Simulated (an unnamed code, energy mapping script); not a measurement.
# CrB2: exchange couplings from total energies

How strongly do the moments of CrB2 couple under PBEsol? The plan is to run several orders and fit a Heisenberg model.

Program: the unnamed code. Level of theory: PBEsol, SCF threshold 1e-05 eV; plane waves, collinear spin, no spin–orbit coupling. Results are calculated unless marked as measured.

In doubt: warnings of the run leave room for a lower electronic state (steps 5, 6), so energies may not be the lowest and differences between runs may mislead.

## (1) The starting structure

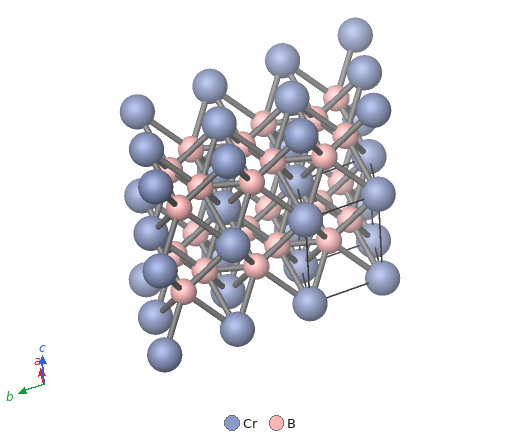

Start, viewed from a free direction; chromium light blue, boron pink. 2×3×2 cells are drawn. Some periodic images of atoms are drawn too.

No correction acts on the open shell here, which makes this the cheap baseline. Settings are also changed on purpose: SCF threshold 1e-05 eV.

## (2) Parallel start in cell A (6 atoms)

Each cell gets its own parallel run on the same mesh, so that most of the mesh error cancels in the differences.

Contents of input.yaml:

```yaml
crystal:
  lattice:
    - [2.97, 0.0, 0.0]
    - [1.485, -2.572095449, -3.07]
    - [1.485, 2.572095449, -3.07]
  atoms:
    - { symbol: Cr, position: [0.0, 0.0, 0.0], spin: 2.5 }
    - { symbol: Cr, position: [0.5, 0.5, 0.5], spin: 2.5 }
    - { symbol: B, position: [0.25, 0.416666667, 0.083333334] }
    - { symbol: B, position: [0.75, 0.916666666, 0.583333333] }
    - { symbol: B, position: [0.75, 0.583333334, 0.916666666] }
    - { symbol: B, position: [0.25, 0.083333334, 0.416666666] }
magnetization:
  spin_polarized: true
kpoints:
  mp_grid: { grid: [14, 14, 14] }
hamiltonian:
  xc: pbesol
scf:
  occupations: { method: fermi_dirac, width: 0.1 }
  convergence: { dr2_threshold: 1.0e-05 }
output:
  eigenvalues: true
```

On the command line:

```sh
> dft run input.yaml --threads 4 --pin off --max-ram 8192MiB --backend cpu --events-out ev --progress --plain --runs-dir out
```

Numbers of over 12 decimals in the logs are rounded to 6 here.

Log:

```text
Engine: dft, aarch64-unknown-linux-gnu
Pseudopotentials: kind: paw
Pseudopotential: Cr, paw, valence charge 14, recommended cutoff 420 eV (normal), Cr.paw
Pseudopotential: B, paw, valence charge 3, recommended cutoff 420 eV (normal), B.paw
Functional definition: PBEsol
  exchange = pbesol_x
  correlation = pbesol_c
Crystal: 6 atoms, lattice volume = 46.904 Å³
Basis set: ecut = 420 eV, 907 PW (Γ)
Bands: 29, of which v1, the nominal top of the filled ones, is band 20 counted from 1 (19 counted from 0)
Symmetry: 16 space group operations
Space group: P6/mmm (ITA 191), of the structure as read, at distance tolerance 3.6e-5 Å
Magnetic group: BNS 191.233 (UNI 1463), of the structure as read, at distance tolerance 3.6e-5 Å
k-points: 428 of 2744
Non-local potential: Cr, projectors of the file, l = 0: 3, l = 1: 2, l = 2: 3, l = 3: 1
Non-local potential: B, projectors of the file, l = 0: 2, l = 1: 2, l = 2: 1
PAW form: soft (Blöchl's): semilocal exchange-correlation on the pseudo side does not see the compensation charge
PAW frozen core: Cr, regenerated for the run's functional, and the local potential with it (the file was generated under x = pbe(κ = 0.804, μ = 0.219515), c = pbe(β = 0.066725))
PAW frozen core: B, regenerated for the run's functional, and the local potential with it (the file was generated under x = pbe(κ = 0.804, μ = 0.219515), c = pbe(β = 0.066725))
PAW one-centre angular grid: Cr, 590 points (default); XC on 64 Gauss nodes
PAW one-centre angular grid: B, 110 points (default); XC on 64 Gauss nodes
Initial density: superposition of atomic densities (chi_scale 0.1, normalization cell)
Starting moments: Σ|m| = 5 μB on 2 of 6 sites
Initial wavefunctions: pseudopotential atomic-orbital guess
Functional: x = pbesol(κ = 0.804, μ = 0.123457), c = pbesol(β = 0.046)
SCF iter   1: F=—  HF=-7322.069461 eV  |F-HF|=—  |Δ(HF+E_count)|=         —  Δρ=2.40e-1 (↑2.40e-1 ↓6.53e-2)  dr2=4.58e1  dr2_m=5.11e0  M=1.000 μB ∫|m|=1.088 μB  β_m=0.30  ethr=3.10e-3  ⟨swp⟩=5.6  Hψ=96509  notcnv=0
Mixer restart at iter 1: flushing history
preconditioner: auto → Kerker (q_TF=auto, 2.657 Å⁻¹)  [metal: Δε(μ)=0.001 eV  Ē_g=9.702 eV  σ=0.100 eV  W_gap=0.00  n_scr=16 (ndim 8)  ℏωp=26.6 eV  f_vac=0.000  D(μ)=3.48/eV (n_scr^D=40)]
spin=Collinear: Kerker preconditioning applied to the charge; magnetization (m = ρ↑ − ρ↓) channel mixes plain (no charge-response kernel on spin).
SCF iter   2: F=—  HF=-7314.283062 eV  |F-HF|=—  |Δ(HF+E_count)|=    7.79e0  Δρ=1.12e-1 (↑1.12e-1 ↓4.02e-2)  dr2=1.11e1  dr2_m=1.44e0  M=1.525 μB ∫|m|=1.571 μB  β_m=0.42  ethr=3.10e-3  ⟨swp⟩=3.3  Hψ=64646  notcnv=0  defer=90
SCF iter   3: F=—  HF=-7310.800790 eV  |F-HF|=—  |Δ(HF+E_count)|=    3.48e0  Δρ=2.65e-2 (↑2.65e-2 ↓1.83e-2)  dr2=5.08e-1  dr2_m=4.53e-2  M=2.321 μB ∫|m|=2.411 μB  β_m=0.60  ethr=3.10e-3  ⟨swp⟩=3.3  Hψ=55811  notcnv=0  defer=53
SCF iter   4: F=—  HF=-7311.067565 eV  |F-HF|=—  |Δ(HF+E_count)|=   2.67e-1  Δρ=8.56e-3 (↑7.36e-3 ↓8.56e-3)  dr2=4.97e-2  dr2_m=4.25e-3  M=2.305 μB ∫|m|=2.444 μB  β_m=0.61  ethr=1.27e-3  ⟨swp⟩=2.1  Hψ=54875  notcnv=0  defer=108
SCF iter   5: F=—  HF=-7311.229421 eV  |F-HF|=—  |Δ(HF+E_count)|=   1.62e-1  Δρ=6.96e-3 (↑3.71e-3 ↓6.96e-3)  dr2=4.61e-2  dr2_m=2.17e-3  M=2.287 μB ∫|m|=2.438 μB  β_m=0.80  ethr=1.24e-4  ⟨swp⟩=3.0  Hψ=47612  notcnv=0  defer=108
SCF iter   6: F=—  HF=-7311.271812 eV  |F-HF|=—  |Δ(HF+E_count)|=   4.24e-2  Δρ=3.96e-3 (↑3.96e-3 ↓2.79e-3)  dr2=7.74e-4  dr2_m=4.78e-3  M=2.202 μB ∫|m|=2.342 μB  β_m=0.90  ethr=1.15e-4  ⟨swp⟩=2.2  Hψ=43402  notcnv=0  defer=108
SCF iter   7: F=—  HF=-7311.270894 eV  |F-HF|=—  |Δ(HF+E_count)|=   9.19e-4  Δρ=1.59e-3 (↑1.59e-3 ↓1.27e-3)  dr2=4.36e-5  dr2_m=8.67e-4  M=2.182 μB ∫|m|=2.314 μB  β_m=0.95  ethr=1.93e-6  ⟨swp⟩=2.1  Hψ=41147  notcnv=0  defer=107
SCF iter   8: F=—  HF=-7311.270847 eV  |F-HF|=—  |Δ(HF+E_count)|=   4.66e-5  Δρ=9.74e-4 (↑9.74e-4 ↓7.75e-4)  dr2=1.84e-5  dr2_m=3.26e-4  M=2.170 μB ∫|m|=2.299 μB  β_m=0.98  ethr=1.09e-7  ⟨swp⟩=2.2  Hψ=36199  notcnv=0  defer=107
SCF iter   9: F=—  HF=-7311.270810 eV  |F-HF|=—  |Δ(HF+E_count)|=   3.72e-5  Δρ=1.08e-4 (↑1.08e-4 ↓5.12e-5)  dr2=2.58e-6  dr2_m=2.52e-6  M=2.155 μB ∫|m|=2.279 μB  β_m=0.99  ethr=4.61e-8  ⟨swp⟩=2.3  Hψ=39803  notcnv=0  defer=107
iter 10 met the thresholds in force, and the SCF goes on: an eigenvalue changes by 2.36 meV, over its tolerance of 0.50 meV (output.eigenvalues, Limitations)
SCF iter  10: F=-7311.270809 eV  HF=-7311.270809 eV  |F-HF|=5.05e-7  |Δ(HF+E_count)|=   7.33e-7  Δρ=1.96e-5 (↑1.62e-5 ↓1.96e-5)  dr2=5.48e-7  dr2_m=2.12e-8  M=2.154 μB ∫|m|=2.279 μB  β_m=0.99  ethr=6.45e-9  ⟨swp⟩=2.4  Hψ=81230  notcnv=0
iter 11 met the thresholds in force, and the SCF goes on: an eigenvalue changes by 0.62 meV, over its tolerance of 0.50 meV (output.eigenvalues, Limitations)
SCF iter  11: F=-7311.270809 eV  HF=-7311.270809 eV  |F-HF|=3.74e-8  |Δ(HF+E_count)|=   8.09e-8  Δρ=5.93e-6 (↑5.93e-6 ↓4.45e-6)  dr2=4.59e-8  dr2_m=1.46e-9  M=2.154 μB ∫|m|=2.278 μB  β_m=1.00  ethr=1.37e-9  ⟨swp⟩=1.0  Hψ=54499  notcnv=0
Mixer restart at iter 11: flushing history
SCF iter  12: F=-7311.270809 eV  HF=-7311.270809 eV  |F-HF|=2.16e-7  |Δ(HF+E_count)|=   2.74e-8  Δρ=1.25e-5 (↑1.25e-5 ↓7.46e-6)  dr2=2.25e-7  dr2_m=3.07e-9  M=2.154 μB ∫|m|=2.278 μB  ethr=1.15e-10  ⟨swp⟩=1.0  Hψ=68078  notcnv=0
SCF 1 converged in 12 iterations: F = -7311.270809 eV  dr2 = 2.25e-7
  greatest PAW one-centre occupation: 1.000 electrons in one spin orbital (limit 2), on the Cr atom at site 1 (counted from 0), in its partial waves of l = 0
the search or the solves at the SCF's close seem to have found levels that the self-consistency loop had missed (the run counts 3). By its estimate they hold under 1e-12 electrons; where the run keeps them, the occupations were computed again with them
SCF converged after 12 iterations
an eigenvalue changed by more than its tolerance at an iteration that met the thresholds in force, so the SCF went on 2 times, its first undamped step at iteration 11: the last check found none over its tolerance
Magnetization: 2.1538 μB (21.0769 up, 18.9231 down)
Absolute magnetization: 2.2780 μB (∫|ρ↑−ρ↓|, with the PAW one-centre terms)
Spin contamination: 0.0256 ħ² per cell (⟨S²⟩ above its minimum at these occupations)
Per-site moments (μB) at R_I (Å): [(1.010662, 0.949335), (1.010662, 0.949335), (-0.008837, 0.707326), (-0.008837, 0.707326), (-0.008837, 0.707326), (-0.008837, 0.707326)]
Free energy (F): -7311.270809 eV
Harris-Foulkes:  -7311.270809 eV  (|F-HF|=2.16e-7)
Internal energy: -7311.127702 eV  (E = F + TS)
E sigma→0 (E₀):  -7311.199255 eV
Entropy (-TS):   -0.143107 eV (-23.851 meV/atom)
Fermi energy:    16.408591 eV
--- Per-component energies (eV) ---
  E_band       = -278.761280
  E_kinetic    = 890.188552
  E_local      = -2929.361990  (includes V_loc(G=0)·N_el)
  E_nonlocal   = 206.881763
  E_hartree    = 1278.393479
  E_xc         = -408.906240
  E_vxc        = -512.447349  (∫ρ·V_xc dr)
  E_paw        = -2637.995438  (= ΣΔE_a)
  E_vpaw       = -490.840723  (= ΣTr[D̂ρ^β])
  E_aug_tail   = 0.000790  (compensation charges beyond the density's cutoff)
  E_ewald      = -3710.707461
  E_core_change = 0.378843  (= ΣΔE_core)
  E_smearing   = -0.143107  (= −TS)
  E_closure    = 0.000000  (closes the sum)
  Σ components = -7311.270809   (vs F -7311.270809, Δ=0.00e0)
--- Band table (eV; the first three rows and the last of 856) ---
  k-point 0 ↑: bands = [... 16 lower, 12.7228, 13.6037, 15.9697, 15.9698, 16.2525, 16.5530, 18.5178, 18.5179, ... 5 higher]
  k-point 1 ↑: bands = [... 16 lower, 12.5858, 13.6833, 15.9351, 16.0075, 16.2388, 16.5221, 18.3835, 18.3939, ... 5 higher]
  k-point 2 ↑: bands = [... 16 lower, 12.6267, 13.8075, 15.8283, 16.1045, 16.1967, 16.4290, 18.0841, 18.1252, ... 5 higher]
  k-point 427 ↓: bands = [... 16 lower, 13.0602, 13.0602, 17.4496, 17.4496, 17.5220, 17.5220, 17.9001, 17.9001, ... 5 higher]
```

Run time: 72 s. Hardware: 4 threads of Arm Neoverse N1, shared host; peak memory 1 GiB.

Reading the cycles: dr2 is the Hartree energy of the density residual (eV), the measure of convergence; HF is the Harris–Foulkes estimate of the energy, which meets the free energy F at convergence.

The run ends ferromagnetic.

## (3) Compensated +− start in cell A (6 atoms)

This order reverses 4 of the 6 neighbours at 2.97 Å, 2 of the 2 neighbours at 3.07 Å and 4 of the 12 neighbours at 4.27 Å, counted for an average magnetic atom.

input.yaml, as its differences from that of step 2:

```diff
@@ -7,3 +7,3 @@
     - { symbol: Cr, position: [0.0, 0.0, 0.0], spin: 2.5 }
-    - { symbol: Cr, position: [0.5, 0.5, 0.5], spin: 2.5 }
+    - { symbol: Cr, position: [0.5, 0.5, 0.5], spin: -2.5 }
     - { symbol: B, position: [0.25, 0.416666667, 0.083333334] }
```

Log:

```text
[...]
Crystal: 6 atoms, lattice volume = 46.904 Å³
Basis set: ecut = 420 eV, 907 PW (Γ)
Bands: 29, of which v1, the nominal top of the filled ones, is band 20 counted from 1 (19 counted from 0)
Symmetry: 8 space group operations
[...]
k-points: 428 of 2744
[...]
Starting moments: Σ|m| = 5 μB on 2 of 6 sites
Starting magnetic order: antiferromagnet; a translation exchanges its spin sublattices: spin-degenerate at every k-point
[...]
WARN: the translation (0.5, 0.5, 0.5) carries every atom to within crystal.symmetry.tolerance of an atom of its element with the starting moment reversed, but both spin channels are solved: site 4 translated lies 8.66e-10 (fractional; 3.07e-9 Å) from site 5 (counted from 0 in this solve's list of atoms, which can differ from the deck's where the deck declares a space group, asks for a supercell or sets defects), and  [...]
SCF iter   1: F=—  HF=-7321.965005 eV  |F-HF|=—  |Δ(HF+E_count)|=         —  Δρ=1.72e-1 (↑1.72e-1 ↓1.72e-1)  dr2=4.60e1  dr2_m=4.47e0  M=-0.000 μB ∫|m|=1.319 μB  β_m=0.30  ethr=3.10e-3  ⟨swp⟩=5.7  Hψ=99564  notcnv=0  defer=2
[...]
SCF iter  12: F=-7311.244108 eV  HF=-7311.244108 eV  |F-HF|=9.63e-9  |Δ(HF+E_count)|=   4.49e-8  Δρ=2.90e-6 (↑2.90e-6 ↓2.80e-6)  dr2=1.24e-8  dr2_m=3.02e-10  M=-0.000 μB ∫|m|=2.583 μB  ethr=2.57e-9  ⟨swp⟩=1.0  Hψ=53072  notcnv=0
SCF 1 converged in 12 iterations: F = -7311.244108 eV  dr2 = 1.24e-8
[...]
SCF converged after 12 iterations
[...]
Magnetization: -0.0000 μB (20.0000 up, 20.0000 down)
Absolute magnetization: 2.5866 μB (∫|ρ↑−ρ↓|, with the PAW one-centre terms)
[...]
Per-site moments (μB) at R_I (Å): [(1.111814, 0.949335), (-1.111834, 0.949335), (-1.3422417236765604e-7, 0.707326), (-1.3422417244965203e-7, 0.707326), (-1.342241723751836e-7, 0.707326), (-1.3422417246221676e-7, 0.707326)]
Free energy (F): -7311.244108 eV
[...]
Internal energy: -7311.107303 eV  (E = F + TS)
E sigma→0 (E₀):  -7311.175706 eV
Entropy (-TS):   -0.136805 eV (-22.801 meV/atom)
Fermi energy:    16.517873 eV
[...]
--- Band table (eV; the first three rows and the last of 856) ---
  k-point 0 ↑: bands = [... 16 lower, 13.1209, 13.6355, 16.2431, 16.3148, 17.0140, 17.0717, 18.7473, 18.9112, ... 5 higher]
  k-point 1 ↑: bands = [... 16 lower, 12.8972, 13.8062, 16.2736, 16.2768, 16.9778, 17.0569, 18.6225, 18.7871, ... 5 higher]
  k-point 2 ↑: bands = [... 16 lower, 12.8054, 14.0270, 16.1548, 16.3474, 16.8822, 17.0167, 18.3364, 18.5141, ... 5 higher]
  k-point 427 ↓: bands = [... 16 lower, 12.7240, 12.7267, 16.2714, 16.6839, 17.1948, 17.3713, 17.5676, 17.6897, ... 5 higher]
```

Elapsed: 62 s, on 4 threads; peak memory 1.1 GiB; 4 min of CPU time.

The run ends antiferromagnetic, 11.77 meV a magnetic atom above the parallel order of its cell (energies taken at zero occupation width, not the printed F).

## (4) Order 3: parallel, cell B of 6 atoms

The parallel order again, as the reference for this cell.

This run holds the same structure in another cell (b 4.272 → 2.970 Å, c 4.272 → 6.140 Å, α 74.0 → 90.0°, β 69.7 → 90.0°, γ 69.7 → 120.0°).

input.yaml, the sections that differ from step 3:

```yaml
crystal:
  lattice:
    - [2.97, 0.0, 0.0]
    - [-1.485, 2.572095449, 0.0]
    - [0.0, 0.0, 6.14]
  atoms:
    - { symbol: Cr, position: [0.0, 0.0, 0.0], spin: 2.5 }
    - { symbol: Cr, position: [0.0, 0.0, 0.5], spin: 2.5 }
    - { symbol: B, position: [0.333333333, 0.666666667, 0.25] }
    - { symbol: B, position: [0.333333333, 0.666666667, 0.75] }
    - { symbol: B, position: [0.666666667, 0.333333333, 0.25] }
    - { symbol: B, position: [0.666666667, 0.333333333, 0.75] }
kpoints:
  mp_grid: { grid: [15, 15, 7] }
# magnetization, hamiltonian, scf, output: as in step 3
```

Log:

```text
[...]
Crystal: 6 atoms, lattice volume = 46.904 Å³
Basis set: ecut = 420 eV, 909 PW (Γ)
Bands: 29, of which v1, the nominal top of the filled ones, is band 20 counted from 1 (19 counted from 0)
Symmetry: 48 space group operations
[...]
k-points: 108 of 1575
[...]
Starting moments: Σ|m| = 5 μB on 2 of 6 sites
[...]
k-point 0 ↑: bands = [... 16 lower, 14.3810, 14.7530, 14.7530, 15.4812, 15.4812, 15.8424, 15.9691, 15.9691, ... 5 higher]
  k-point 1 ↑: bands = [... 16 lower, 14.4035, 14.4397, 14.4397, 15.7692, 15.8569, 15.8569, 15.8708, 15.8708, ... 5 higher]
  k-point 2 ↑: bands = [... 16 lower, 14.4454, 14.6114, 14.6114, 15.5629, 15.5726, 15.5726, 16.4931, 16.4931, ... 5 higher]
  k-point 107 ↓: bands = [... 16 lower, 13.0911, 13.0911, 17.4910, 17.5111, 17.5111, 17.6217, 17.9437, 17.9437, ... 5 higher]
[key lines of the parts left out:]
SCF converged after 10 iterations
Magnetization: 2.1541 μB (21.0770 up, 18.9230 down)
Free energy (F): -7311.270862 eV
Fermi energy:    16.408388 eV
```

Wall time 13 s (4 threads); peak memory 0.51 GiB; 46 s of CPU time.

The run ends ferromagnetic. For each magnetic atom its energy differs from the parallel run of the first cell by -0.04 meV, an error that one common reference would have brought in.

## (5) Compensated +− start in cell B (6 atoms)

This order reverses 0 of the 6 neighbours at 2.97 Å, 2 of the 2 neighbours at 3.07 Å and 12 of the 12 neighbours at 4.27 Å, counted for an average magnetic atom.

input.yaml, as its differences from that of step 4:

```diff
@@ -7,3 +7,3 @@
     - { symbol: Cr, position: [0.0, 0.0, 0.0], spin: 2.5 }
-    - { symbol: Cr, position: [0.0, 0.0, 0.5], spin: 2.5 }
+    - { symbol: Cr, position: [0.0, 0.0, 0.5], spin: -2.5 }
     - { symbol: B, position: [0.333333333, 0.666666667, 0.25] }
```

Log:

```text
[...]
Crystal: 6 atoms, lattice volume = 46.904 Å³
Basis set: ecut = 420 eV, 909 PW (Γ)
Bands: 29, of which v1, the nominal top of the filled ones, is band 20 counted from 1 (19 counted from 0)
Symmetry: 24 space group operations
[...]
k-points: 108 of 1575
[...]
Starting moments: Σ|m| = 5 μB on 2 of 6 sites
[...]
k-point 0 ↑: bands = [... 16 lower, 14.5541, 15.2355, 15.2355, 15.4899, 15.4899, 16.4013, 16.4013, 16.5897, ... 5 higher]
  k-point 1 ↑: bands = [... 16 lower, 14.6061, 14.7341, 14.7341, 16.0332, 16.0332, 16.2885, 16.2885, 16.5308, ... 5 higher]
  k-point 2 ↑: bands = [... 16 lower, 14.6464, 14.7483, 14.7483, 16.0194, 16.0194, 16.3771, 16.6874, 16.6874, ... 5 higher]
  k-point 107 ↓: bands = [... 16 lower, 12.8943, 12.8943, 16.0453, 16.9989, 16.9989, 17.4705, 17.6220, 17.6220, ... 5 higher]
[key lines of the parts left out:]
SCF converged after 12 iterations
Magnetization: 0.0011 μB (20.0005 up, 19.9995 down)
Free energy (F): -7311.232092 eV
Fermi energy:    16.414101 eV
```

Run time: 18 s. Hardware: 4 threads; peak memory 0.53 GiB.

The run ends antiferromagnetic, 26.73 meV a magnetic atom above the parallel order of its cell (energies taken at zero occupation width, not the printed F).

## (6) Parallel start in cell C (6 atoms)

The parallel order again, as the reference for this cell.

This run holds the same structure in another cell (b 2.970 → 3.070 Å, c 6.140 → 5.144 Å, γ 120.0 → 90.0°).

input.yaml, the sections that differ from step 5:

```yaml
crystal:
  lattice:
    - [-2.97, 0.0, 0.0]
    - [0.0, 0.0, -3.07]
    - [0.0, -5.144190898, 0.0]
  atoms:
    - { symbol: Cr, position: [0.5, 0.0, 0.5], spin: 2.5 }
    - { symbol: Cr, position: [0.0, 0.0, 0.0], spin: 2.5 }
    - { symbol: B, position: [0.500000001, 0.5, 0.166666666] }
    - { symbol: B, position: [0.0, 0.5, 0.666666666] }
    - { symbol: B, position: [0.0, 0.5, 0.333333334] }
    - { symbol: B, position: [0.499999999, 0.5, 0.833333334] }
kpoints:
  mp_grid: { grid: [13, 13, 8] }
# magnetization, hamiltonian, scf, output: as in step 5
```

Log:

```text
[...]
Crystal: 6 atoms, lattice volume = 46.904 Å³
Basis set: ecut = 420 eV, 895 PW (Γ)
Bands: 29, of which v1, the nominal top of the filled ones, is band 20 counted from 1 (19 counted from 0)
Symmetry: 16 space group operations
[...]
k-points: 245 of 1352
[...]
Starting moments: Σ|m| = 5 μB on 2 of 6 sites
[...]
k-point 0 ↑: bands = [... 16 lower, 12.7209, 13.6037, 15.5925, 15.9673, 15.9676, 16.4175, 16.9094, 18.5166, ... 5 higher]
  k-point 1 ↑: bands = [... 16 lower, 12.7484, 13.4878, 15.6063, 15.9528, 16.1653, 16.4225, 16.8416, 18.1958, ... 5 higher]
  k-point 2 ↑: bands = [... 16 lower, 12.8230, 13.2293, 15.6456, 15.9108, 16.4533, 16.6630, 16.6896, 17.5623, ... 5 higher]
  k-point 244 ↓: bands = [... 16 lower, 12.2057, 12.2057, 17.5748, 17.5748, 17.8205, 17.8205, 19.3261, 19.3261, ... 5 higher]
[key lines of the parts left out:]
SCF converged after 12 iterations
Magnetization: 2.1668 μB (21.0834 up, 18.9166 down)
Free energy (F): -7311.271022 eV
Fermi energy:    16.408424 eV
```

Elapsed: 38 s, on 4 threads; peak memory 0.72 GiB.

The run ends ferromagnetic. For each magnetic atom its energy differs from the parallel run of the first cell by -0.23 meV, an error that one common reference would have brought in.

## (7) Compensated +− start in cell C (6 atoms)

This order reverses 4 of the 6 neighbours at 2.97 Å, 0 of the 2 neighbours at 3.07 Å and 8 of the 12 neighbours at 4.27 Å, counted for an average magnetic atom.

input.yaml, as its differences from that of step 6:

```diff
@@ -7,3 +7,3 @@
     - { symbol: Cr, position: [0.5, 0.0, 0.5], spin: 2.5 }
-    - { symbol: Cr, position: [0.0, 0.0, 0.0], spin: 2.5 }
+    - { symbol: Cr, position: [0.0, 0.0, 0.0], spin: -2.5 }
     - { symbol: B, position: [0.500000001, 0.5, 0.166666666] }
```

Log:

```text
[...]
Crystal: 6 atoms, lattice volume = 46.904 Å³
Basis set: ecut = 420 eV, 895 PW (Γ)
Bands: 29, of which v1, the nominal top of the filled ones, is band 20 counted from 1 (19 counted from 0)
Symmetry: 8 space group operations
[...]
k-points: 245 of 1352
[...]
Starting moments: Σ|m| = 5 μB on 2 of 6 sites
[...]
k-point 0 ↑: bands = [... 16 lower, 13.5643, 13.6297, 15.7219, 16.3496, 16.6405, 16.8394, 17.5350, 18.8525, ... 5 higher]
  k-point 1 ↑: bands = [... 16 lower, 13.5383, 13.6126, 15.7275, 16.5225, 16.6337, 16.8184, 17.4200, 18.5528, ... 5 higher]
  k-point 2 ↑: bands = [... 16 lower, 13.3280, 13.7445, 15.7414, 16.6169, 16.7653, 16.9695, 17.1184, 18.0164, ... 5 higher]
  k-point 244 ↓: bands = [... 16 lower, 12.0825, 12.0982, 16.1711, 16.7874, 17.2361, 17.9481, 18.6785, 18.7989, ... 5 higher]
[key lines of the parts left out:]
SCF converged after 11 iterations
Magnetization: 0.0000 μB (20.0000 up, 20.0000 down)
Free energy (F): -7311.332303 eV
Fermi energy:    16.444396 eV
```

Elapsed: 19 s, on 4 threads; peak memory 0.7 GiB; 72 s of CPU time.

The run ends antiferromagnetic, 39.51 meV a magnetic atom below the parallel order of its cell (energies taken at zero occupation width, not the printed F).

(Continued in part 2 of 2.)

[Logs and program files are shortened in this print: banners, set-up blocks, solver, clock and traceback lines can be left out without a mark of their own.]

[Logs are printed without paths, hosts, clocks, repeated set-up lines and the standing remarks that a program may print on its own settings, such as how far it seeks lower states.]

[Hosts, paths, dates, database ids (printed as entryN), source tags and the programs' standing remarks are cut or masked in the printed files.]

[Where a cell is said to come from a database of computed structures, the database is the Materials Project.]
